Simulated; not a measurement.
# Magnetic order in a calculation of EuCuSn₂

EuCuSn₂, orthorhombic, space group Cmcm (No. 63). Collinear spins, PBE+U. Arrows show the moments; their direction in space is only a way to draw them. Other atoms are drawn small. Thin lines mark a cell that repeats in the calculation.

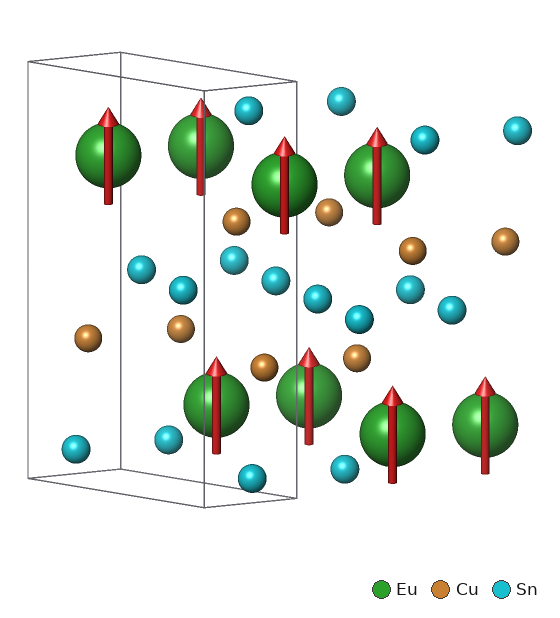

The Eu atoms carry 6.96 μB each, as the program attributes them to the atoms. All Eu moments point the same way: the order is ferromagnetic. Whether this order is the lowest in energy takes runs of other orders to tell.

Measured cost: 2.8 min on 4 threads of Arm Neoverse V1, shared host (SCF, PBE+U, spin-polarised, EuCuSn2, 8 atoms, k-mesh 8×8×8, cutoff 420 eV).
